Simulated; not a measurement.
# Which band structure is which?

LiF, NaF and KF in one structure type (Fm3̄m), each from a PBE calculation by the program. They differ in one element alone, Li, Na and K, which stand in one column of the periodic table. Each panel has its zero at its own valence-band top.

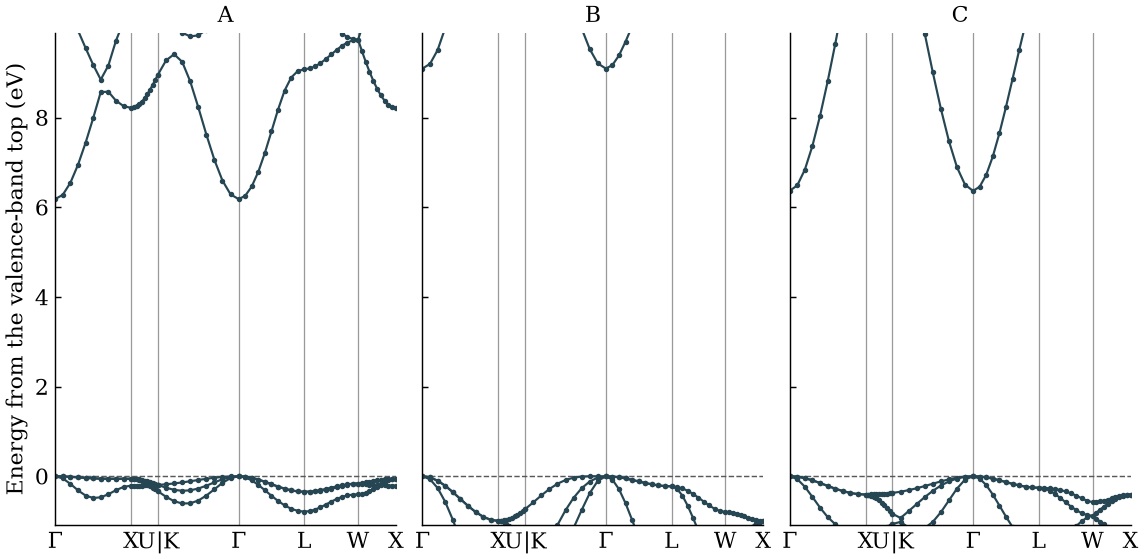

**Which panel shows which compound? The gap falls down the column in these runs.**

A is KF, B is LiF and C is NaF.

| compound | a (Å) | gap on the path (eV) | kind | valence top | conduction bottom |
| --- | --- | --- | --- | --- | --- |
| LiF | 4.03 | 9.09 | nearly direct | between Γ and K (about 20 % of the way from Γ) | Γ |
| NaF | 4.62 | 6.37 | direct | Γ | Γ |
| KF | 5.34 | 6.18 | direct | Γ | Γ |

LiF is nearly direct, NaF is direct and KF is direct.

Wall times of the underlying runs (SCF and bands, PBE, 2 atoms, cutoff 420 eV), on shared hosts:

| formula | k-mesh | hardware | wall time |
| --- | --- | --- | --- |
| LiF | 10×10×10 | 1 × NVIDIA H100 80GB HBM3 (shared by up to 6 runs) with 3 threads of AMD EPYC 7R13 (Zen 3) | 7.1 s |
| NaF | 8×8×8 | 1 × NVIDIA GB200 (shared by up to 2 runs) with 24 threads of Arm Neoverse V2 | 1.5 s |
| KF | 8×8×8 | 1 × NVIDIA GB200 (shared by up to 2 runs) with 24 threads of Arm Neoverse V2 | 2.1 s |
